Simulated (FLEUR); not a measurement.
# Ni3Pt: which magnetic order is lowest

A self-consistent run ends on one state, which hangs on the start. Several orders of Ni3Pt are started in FLEUR and their energies compared.

Method: PBE; all-electron FLAPW, Dirac cores, scalar-relativistic bands, in FLEUR MaX-R8.1.

## 1. Starting point

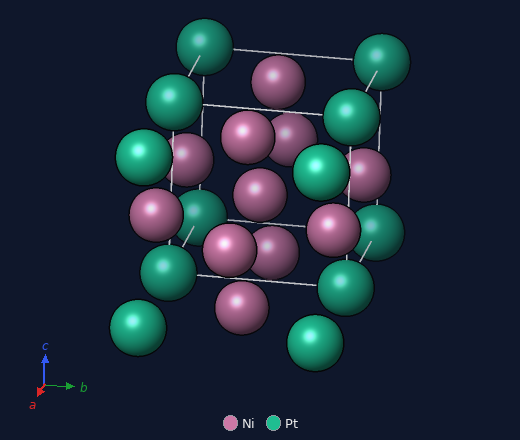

The cell as given, slightly off an axis (nickel pink, platinum teal). 2×1×1 cells are drawn. Some periodic images of atoms are drawn too.

The cell comes from a database of computed structures and need not be the stable phase.

## 2. Start 1: ferro +++

The parallel start is the test of whether parallel moments hold.

inpgen writes inp.xml from crystal.txt; cutoffs, mixing, functional, smearing and local orbitals are then set in the file. The k list default-1 (kpts.xml, not shown) is a Γ-centred 8×8×8 mesh; where the ranks do not divide the number of points, some are split in two of half the weight.

The input, inp.xml:

```
<?xml version="1.0" encoding="UTF-8" standalone="no"?>
<fleurInput fleurInputVersion="0.39">
   <comment>
      Ni3Pt
   </comment>
   <calculationSetup>
      <cutoffs Kmax="3.6" Gmax="10.8" GmaxXC="10.8" numbands="0"/>
      <scfLoop itmax="90" minDistance="0.00002" maxIterBroyd="15" imix="Anderson" alpha="0.05" precondParam="0.0" spinf="2.0" sdNocoIR="T"/>
      <coreElectrons ctail="T" frcor="F" kcrel="0" coretail_lmax="0"/>
      <xcFunctional name="pbe" relativisticCorrections="F"/>
      <magnetism jspins="2"/>
      <soc l_soc="F" theta="0.0" phi="0.0" spav="F"/>
      <expertModes spex="0" secvar="F"/>
      <geometryOptimization l_f="F" forcealpha="1.0" forcemix="BFGS" epsdisp="0.00001" epsforce="0.00001"/>
      <ldaU l_linMix="F" mixParam="0.05" spinf="1.0"/>
   </calculationSetup>
   <cell>
      <bzIntegration valenceElectrons="70.0" mode="hist" fermiSmearingEnergy="0.00183747">
         <kPointListSelection listName="default-1"/>
         <xi:include xmlns:xi="http://www.w3.org/2001/XInclude" href="kpts.xml"> </xi:include>
      </bzIntegration>
      <xi:include xmlns:xi="http://www.w3.org/2001/XInclude" href="sym.xml"> </xi:include>
      <bulkLattice scale="1.0">
         <bravaisMatrix>
            <row-1>    6.8494385534205611     0.0000000000000000     0.0000000000000000</row-1>
            <row-2>    0.0000000000000000     6.8494385534205611     0.0000000000000000</row-2>
            <row-3>    0.0000000000000000     0.0000000000000000     6.8494385534205611</row-3>
         </bravaisMatrix>
      </bulkLattice>
   </cell>
   <atomSpecies>
      <species name="Nickel (Ni1.000" element="Ni" atomicNumber="28">
         <mtSphere radius="2.36" gridPoints="781" logIncrement="0.016"/>
         <atomicCutoffs lmax="8" lnonsphr="6"/>
         <electronConfig flipSpins="F">
            <coreConfig>(1s1/2) (2s1/2) (2p1/2) (2p3/2)</coreConfig>
            <valenceConfig>(3s1/2) (3p1/2) (3p3/2) (4s1/2) (3d3/2) (3d5/2)</valenceConfig>
            <stateOccupation state="(3d3/2)" spinUp="1.6" spinDown="1.6"/>
            <stateOccupation state="(3d5/2)" spinUp="2.9" spinDown="1.9"/>
         </electronConfig>
         <energyParameters s="4" p="4" d="3" f="4"/>
         <lo type="SCLO" l="0" n="3" eDeriv="0"/>
         <lo type="SCLO" l="1" n="3" eDeriv="0"/>
      </species>
      <species name="Platinum (Pt)" element="Pt" atomicNumber="78">
         <mtSphere radius="2.36" gridPoints="781" logIncrement="0.017"/>
         <atomicCutoffs lmax="8" lnonsphr="6"/>
         <electronConfig flipSpins="F">
            <coreConfig>(1s1/2) (2s1/2) (2p1/2) (2p3/2) (3s1/2) (3p1/2) (3p3/2) (4s1/2) (3d3/2) (3d5/2) (4p1/2) (4p3/2) (5s1/2) (4d3/2) (4d5/2) (4f5/2) (4f7/2)</coreConfig>
            <valenceConfig>(5p1/2) (5p3/2) (6s1/2) (5d3/2) (5d5/2)</valenceConfig>
            <stateOccupation state="(6s1/2)" spinUp="0.500000" spinDown="0.500000"/>
            <stateOccupation state="(5d3/2)" spinUp="1.800000" spinDown="1.800000"/>
            <stateOccupation state="(5d5/2)" spinUp="2.700000" spinDown="2.700000"/>
         </electronConfig>
         <energyParameters s="6" p="6" d="5" f="5"/>
         <lo type="SCLO" l="1" n="5" eDeriv="0"/>
      </species>
   </atomSpecies>
   <atomGroups>
      <atomGroup species="Nickel (Ni1.000">
         <relPos label="                   1">1.000/2.000 .0000000000 1.000/2.000</relPos>
         <relPos label="                   2">.0000000000 1.000/2.000 1.000/2.000</relPos>
         <relPos label="                   3">1.000/2.000 1.000/2.000 .0000000000</relPos>
         <force calculate="T" relaxXYZ="TTT"/>
      </atomGroup>
      <atomGroup species="Platinum (Pt)">
         <relPos label="                   4">.0000000000 .0000000000 .0000000000</relPos>
         <force calculate="T" relaxXYZ="TTT"/>
      </atomGroup>
   </atomGroups>
   <output dos="F" band="F" slice="F">
      <bandDOS minEnergy="-.5*Htr" maxEnergy="0.5*Htr" sigma="0.015" storeEVData="T"/>
      <plotting iplot="0" polar="F">
         <plot TwoD="T" vec1="  1.0  0.0  0.0" vec2="  0.0  1.0  0.0" vec3="  0.0  0.0  1.0" zero="  0.0  0.0  0.0" file="plot"/>
      </plotting>
      <moessbauerParams electricFieldGradient="F" isomerShift="F" coreHyperfine="F" valenceHyperfine="F"/>
   </output>
</fleurInput>
```

The input, crystal.txt:

```
Ni3Pt
&input film=F cartesian=F /
3.62456679000  0.00000000000  0.00000000000
0.00000000000  3.62456679000  0.00000000000
0.00000000000  0.00000000000  3.62456679000
1.8897261246
1.0 1.0 1.0

4
28 0.50000000000  0.00000000000  0.50000000000 : 1.000
28 0.00000000000  0.50000000000  0.50000000000 : 1.000
28 0.50000000000  0.50000000000  0.00000000000 : 1.000
78 0.00000000000  0.00000000000  0.00000000000

&kpt div1=8 div2=8 div3=8 gamma=T /
```

On the command line:

```bash
> OMP_NUM_THREADS=1 inpgen -f crystal.txt > inpgen.log  # inp.xml is then edited as shown
> OMP_NUM_THREADS=1 mpirun -n 2 fleur_MPI > fleur.log
```

Output:

```text
Welcome to FLEUR        (www.flapw.de)
      MaX-Release 8.1          (www.max-centre.eu)

 ========== k-point set info ==========
 Selected k-point list: default-1
 k-point list type: mesh
 0 x 0 x 0
 Number of k points: 36

 ------------Calculation Setup---------------------------
 Number of MPI-tasks      :            2
 Number of PE/node        :            2
 Number of OMP-threads    :            1
 k-points in parallel     :            2
 pe's per k-point         :            1
 No of k-point loops      :           18
 Eigenvalue solver        :       lapack
 Number of basis functions:          304
 Approximate size of matrices (H+S) per k-point:         0.001 GB
 --------------------------------------------------------
 Iteration:     1   Distance:      41.43579295 me/bohr^3
 Iteration:     2   Distance:      20.00788582 me/bohr^3
 Iteration:     3   Distance:      11.31952341 me/bohr^3
 Iteration:     4   Distance:       9.34457749 me/bohr^3
 Iteration:     5   Distance:       5.28008946 me/bohr^3
 Iteration:     6   Distance:       2.40001080 me/bohr^3
 Iteration:     7   Distance:       1.55610449 me/bohr^3
 Iteration:     8   Distance:       1.58413768 me/bohr^3
 Iteration:     9   Distance:       0.47708449 me/bohr^3
 Iteration:    10   Distance:       0.44965765 me/bohr^3
 Iteration:    11   Distance:       0.24194233 me/bohr^3
 Iteration:    12   Distance:       0.13278131 me/bohr^3
 Iteration:    13   Distance:       0.09345765 me/bohr^3
 Iteration:    14   Distance:       0.04276991 me/bohr^3
 Iteration:    15   Distance:       0.04469688 me/bohr^3
 Iteration:    16   Distance:       0.04215544 me/bohr^3
 Iteration:    17   Distance:       0.03023372 me/bohr^3
 Iteration:    18   Distance:       0.01107543 me/bohr^3
 Iteration:    19   Distance:       0.00337685 me/bohr^3
 Iteration:    20   Distance:       0.00306038 me/bohr^3
 Iteration:    21   Distance:       0.00197909 me/bohr^3
 Iteration:    22   Distance:       0.00070694 me/bohr^3
 Iteration:    23   Distance:       0.00020515 me/bohr^3
 Iteration:    24   Distance:       0.00015196 me/bohr^3
 Iteration:    25   Distance:       0.00003808 me/bohr^3
 Iteration:    26   Distance:       0.00001052 me/bohr^3

 ********************************************************************
 Run finished successfully
 Stop message:
   all done
 ********************************************************************

--- out.xml (last complete iteration) ---
<iteration numberForCurrentRun="   26" overallNumber="   26">
         [... left out ...]
         <bandgap value="0.0027036998" units="eV"/>
         <sumValenceSingleParticleEnergies value="-53.3901538876" units="Htr"/>
         <FermiEnergy value="0.3856406652" units="Htr"/>
         <valenceDensity>
            <mtCharges spin="1">
               <mtCharge atomType="1" total="8.9947473" s="1.2289259" p="3.2257629" d="4.5130304" f="0.0199785"/>
               <mtCharge atomType="2" total="7.2258749" s="0.2380396" p="3.1386442" d="3.8239970" f="0.0198581"/>
            </mtCharges>
            <mtCharges spin="2">
               <mtCharge atomType="1" total="8.3101157" s="1.2321643" p="3.2408986" d="3.8098925" f="0.0203661"/>
               <mtCharge atomType="2" total="6.8795450" s="0.2412507" p="3.1531954" d="3.4590860" f="0.0207885"/>
            </mtCharges>
            <spinDependentCharge spin="1" total="36.1571543" interstitial="1.9470374" mtSpheres="34.2101169"/>
            <spinDependentCharge spin="2" total="33.8428457" interstitial="2.0329535" mtSpheres="31.8098922"/>
            <totalCharge value="70.0000000000"/>
         </valenceDensity>
         [... left out ...]
         <allElectronCharges>
            <spinDependentCharge spin="1" total="82.1571543" interstitial="1.9480364" mtSpheres="80.2091178"/>
            <spinDependentCharge spin="2" total="79.8428457" interstitial="2.0339518" mtSpheres="77.8088939"/>
            <totalCharge value="161.9999999835"/>
         </allElectronCharges>
         <magneticMomentsInMTSpheres units="muBohr">
            <globalMagMoment atomType="1" vec="0.00000   0.00000   0.68463"/>
            <localMagMoment atomType="1" vec="0.00000   0.00000   0.68463"/>
            <globalMagMoment atomType="2" vec="0.00000   0.00000   0.34633"/>
            <localMagMoment atomType="2" vec="0.00000   0.00000   0.34633"/>
         </magneticMomentsInMTSpheres>
         <moessbauerParams unitsHFF="kG" unitsIS="e/bohr^3" unitsEFG="Htr/bohr^2">
         </moessbauerParams>
         <totalEnergy value="   -23009.2307162447" units="Htr">
            <sumOfEigenvalues value="   -13942.5531631183">
               <coreElectrons value="-13889.1630092306"/>
               <valenceElectrons value="-53.3901538876"/>
            </sumOfEigenvalues>
            <densityCoulombPotentialIntegral value="-38973.2467485262"/>
            <densityEffectivePotentialIntegral value="-39688.7782306488"/>
            <chargeDenXCDenIntegral value="-548.1551702991"/>
            <FockExchangeEnergyValence value="0.0000000000"/>
            <FockExchangeEnergyCore value="0.0000000000"/>
            <atomTypeDependentContributions atomType="1">
               <electronNucleiInteractionDifferentMTs value="5478.6210315873"/>
               <MadelungTerm value="-28.7443724700"/>
            </atomTypeDependentContributions>
            <atomTypeDependentContributions atomType="2">
               <electronNucleiInteractionDifferentMTs value="23169.5023973956"/>
               <MadelungTerm value="-43.8094377601"/>
            </atomTypeDependentContributions>
            <tkbTimesEntropy value="0.0019152534"/>
            <freeEnergy value="-23009.2326314981"/>
            <extrapolationTo0K value="-23009.2316738714"/>
         </totalEnergy>
         <densityConvergence units="me/bohr^3">
            <chargeDensity spin="1" distance="0.0000032290"/>
            <chargeDensity spin="2" distance="0.0000081408"/>
            <overallChargeDensity distance="0.0000065301"/>
            <spinDensity distance="0.0000105240"/>
         </densityConvergence>
      </iteration>
```

The job ended after 50 s (2 MPI ranks of Arm Neoverse V1, shared host; peak memory 0.14 GiB; 100 s of CPU time).

Spin moment in the muffin-tin sphere by atom:

```tsv
atom	spin moment in the muffin-tin sphere (μB)
Ni1	0.685
Ni2	0.685
Ni3	0.685
Pt4	0.346
```

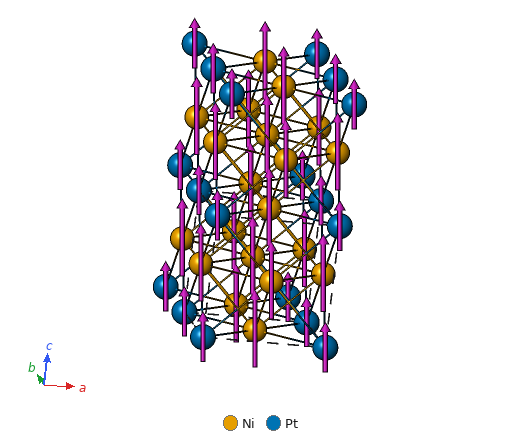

Spin moment in the muffin-tin sphere as arrows, the longest 0.685 μB. Up and down stand for the sign. Arrows give size and sign along the axis of quantisation, drawn up and down the page. 1×2×2 cells are drawn. Some periodic images of atoms are drawn too.

This step gave:

* free energy: -626113.1164 eV
* program's band gap on this mesh (in a metal only a level spacing): 0.002704 eV
* magnetization: 2.314 μB
* final state: ferromagnetic

After 26 cycles the largest moment stands at 0.685 μB.

## 3. Order 2, typed as antiferro q=(0,0,1/2) +-+-+-

Reversing part of the moments tests the sign of the couplings between them.

The cell is doubled to 8 atoms to hold this order. The mesh is halved along the doubled vector, so that both cells sample the same points. The k list default-1 (kpts.xml, not shown) is a Γ-centred 8×8×4 mesh.

Edit inp.xml of step 2 so:

```diff
@@ -17,3 +17,3 @@
    <cell>
-      <bzIntegration valenceElectrons="70.0" mode="hist" fermiSmearingEnergy="0.00183747">
+      <bzIntegration valenceElectrons="140.0" mode="hist" fermiSmearingEnergy="0.00183747">
          <kPointListSelection listName="default-1"/>
@@ -26,3 +26,3 @@
             <row-2>    0.0000000000000000     6.8494385534205611     0.0000000000000000</row-2>
-            <row-3>    0.0000000000000000     0.0000000000000000     6.8494385534205611</row-3>
+            <row-3>    0.0000000000000000     0.0000000000000000    13.6988771068411221</row-3>
          </bravaisMatrix>
@@ -39,2 +39,15 @@
             <stateOccupation state="(3d5/2)" spinUp="2.9" spinDown="1.9"/>
+         </electronConfig>
+         <energyParameters s="4" p="4" d="3" f="4"/>
+         <lo type="SCLO" l="0" n="3" eDeriv="0"/>
+         <lo type="SCLO" l="1" n="3" eDeriv="0"/>
+      </species>
+      <species name="Nickel (Ni-1.000" element="Ni" atomicNumber="28">
+         <mtSphere radius="2.36" gridPoints="781" logIncrement="0.016"/>
+         <atomicCutoffs lmax="8" lnonsphr="6"/>
+         <electronConfig flipSpins="F">
+            <coreConfig>(1s1/2) (2s1/2) (2p1/2) (2p3/2)</coreConfig>
+            <valenceConfig>(3s1/2) (3p1/2) (3p3/2) (4s1/2) (3d3/2) (3d5/2)</valenceConfig>
+            <stateOccupation state="(3d3/2)" spinUp="1.6" spinDown="1.6"/>
+            <stateOccupation state="(3d5/2)" spinUp="1.9" spinDown="2.9"/>
          </electronConfig>
@@ -60,5 +73,17 @@
       <atomGroup species="Nickel (Ni1.000">
-         <relPos label="                   1">1.000/2.000 .0000000000 1.000/2.000</relPos>
-         <relPos label="                   2">.0000000000 1.000/2.000 1.000/2.000</relPos>
-         <relPos label="                   3">1.000/2.000 1.000/2.000 .0000000000</relPos>
+         <relPos label="                   1">1.000/2.000 .0000000000 1.000/4.000</relPos>
+         <relPos label="                   3">.0000000000 1.000/2.000 1.000/4.000</relPos>
+         <force calculate="T" relaxXYZ="TTT"/>
+      </atomGroup>
+      <atomGroup species="Nickel (Ni-1.000">
+         <relPos label="                   2">1.000/2.000 .0000000000 -1.000/4.000</relPos>
+         <relPos label="                   4">.0000000000 1.000/2.000 -1.000/4.000</relPos>
+         <force calculate="T" relaxXYZ="TTT"/>
+      </atomGroup>
+      <atomGroup species="Nickel (Ni1.000">
+         <relPos label="                   5">1.000/2.000 1.000/2.000 .0000000000</relPos>
+         <force calculate="T" relaxXYZ="TTT"/>
+      </atomGroup>
+      <atomGroup species="Nickel (Ni-1.000">
+         <relPos label="                   6">1.000/2.000 1.000/2.000 1.000/2.000</relPos>
          <force calculate="T" relaxXYZ="TTT"/>
@@ -66,3 +91,7 @@
       <atomGroup species="Platinum (Pt)">
-         <relPos label="                   4">.0000000000 .0000000000 .0000000000</relPos>
+         <relPos label="                   7">.0000000000 .0000000000 .0000000000</relPos>
+         <force calculate="T" relaxXYZ="TTT"/>
+      </atomGroup>
+      <atomGroup species="Platinum (Pt)">
+         <relPos label="                   8">.0000000000 .0000000000 1.000/2.000</relPos>
          <force calculate="T" relaxXYZ="TTT"/>
```

The input, crystal.txt:

```
Ni3Pt
&input film=F cartesian=F /
3.62456679000  0.00000000000  0.00000000000
0.00000000000  3.62456679000  0.00000000000
0.00000000000  0.00000000000  7.24913358000
1.8897261246
1.0 1.0 1.0

8
28 0.50000000000  0.00000000000  0.25000000000 : 1.000
28 0.50000000000  0.00000000000  0.75000000000 : -1.000
28 0.00000000000  0.50000000000  0.25000000000 : 1.000
28 0.00000000000  0.50000000000  0.75000000000 : -1.000
28 0.50000000000  0.50000000000  0.00000000000 : 1.000
28 0.50000000000  0.50000000000  0.50000000000 : -1.000
78 0.00000000000  0.00000000000  0.00000000000
78 0.00000000000  0.00000000000  0.50000000000

&kpt div1=8 div2=8 div3=4 gamma=T /
```

Output:

```text
[banner, memory and clock lines left out]
Welcome to FLEUR        (www.flapw.de)
      MaX-Release 8.1          (www.max-centre.eu)

 ========== k-point set info ==========
 Selected k-point list: default-1
 k-point list type: mesh
 0 x 0 x 0
 Number of k points: 46

 [... set-up left out ...]
 Iteration:     1   Distance:      41.92196156 me/bohr^3
 Iteration:     2   Distance:      20.23744177 me/bohr^3
 Iteration:     3   Distance:      11.97315632 me/bohr^3
 Iteration:     4   Distance:       9.65464592 me/bohr^3
 Iteration:     5   Distance:       7.04578694 me/bohr^3
 Iteration:     6   Distance:       5.66447635 me/bohr^3
 Iteration:     7   Distance:       4.54047117 me/bohr^3
 Iteration:     8   Distance:       3.37925847 me/bohr^3
[... lines left out ...]
[... 25 iterations left out ...]
[... lines left out ...]
 Iteration:    40   Distance:       0.01882135 me/bohr^3
 Iteration:    41   Distance:       0.01798043 me/bohr^3
 Iteration:    42   Distance:       0.01597817 me/bohr^3
 Iteration:    43   Distance:       0.01696503 me/bohr^3
 Iteration:    44   Distance:       0.01829450 me/bohr^3
 Iteration:    45   Distance:       0.01802053 me/bohr^3

--- out.xml (last complete iteration) ---
<iteration numberForCurrentRun="   45" overallNumber="   45">
         [... left out ...]
         <bandgap value="0.0000732874" units="eV"/>
         <sumValenceSingleParticleEnergies value="-106.6308032229" units="Htr"/>
         <FermiEnergy value="0.3815796784" units="Htr"/>
         [... left out ...]
         <magneticMomentsInMTSpheres units="muBohr">
            <globalMagMoment atomType="1" vec="0.00000   0.00000   0.20015"/>
            <globalMagMoment atomType="2" vec="0.00000   0.00000  -0.19849"/>
            <globalMagMoment atomType="3" vec="0.00000   0.00000   0.00170"/>
            <globalMagMoment atomType="4" vec="0.00000   0.00000   0.00041"/>
            <globalMagMoment atomType="5" vec="0.00000   0.00000   0.00049"/>
            <globalMagMoment atomType="6" vec="0.00000   0.00000   0.00035"/>
         </magneticMomentsInMTSpheres>
         [... left out ...]
         <totalEnergy value="   -46018.4500375182" units="Htr">
            <sumOfEigenvalues value="   -27885.6336687335">
               <coreElectrons value="-27779.0028655106"/>
               <valenceElectrons value="-106.6308032229"/>
            </sumOfEigenvalues>
         [... left out ...]
            <freeEnergy value="-46018.4566541208"/>
            <extrapolationTo0K value="-46018.4533458195"/>
         </totalEnergy>
         <densityConvergence units="me/bohr^3">
            <chargeDensity spin="1" distance="0.0085773553"/>
            <chargeDensity spin="2" distance="0.0096446883"/>
            <overallChargeDensity distance="0.0029055976"/>
            <spinDensity distance="0.0180205320"/>
         </densityConvergence>
      </iteration>
```

It took 13 min on 2 MPI ranks; peak memory 0.33 GiB.

The run was cut off at its time limit.

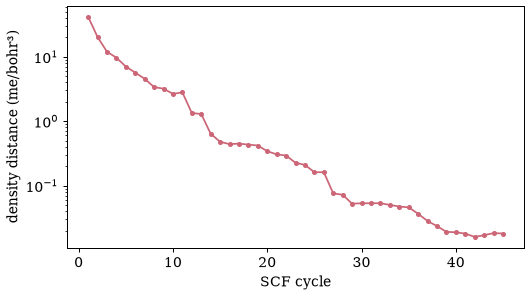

Distance of input and output densities by cycle.

After 45 cycles the density distance stands at 0.018 me/bohr³, above the threshold of 2e-05.

(Part 1 of 3 ends here.)

[Logs and program files are shortened in this print: banners, set-up blocks, solver, clock and traceback lines can be left out without a mark of their own.]

[Logs are printed without paths, hosts, clocks, repeated set-up lines and the standing remarks that a program may print on its own settings, such as how far it seeks lower states.]

[Hosts, paths, dates, database ids (printed as entryN), source tags and the programs' standing remarks are cut or masked in the printed files.]

[Where a cell is said to come from a database of computed structures, the database is the Materials Project.]
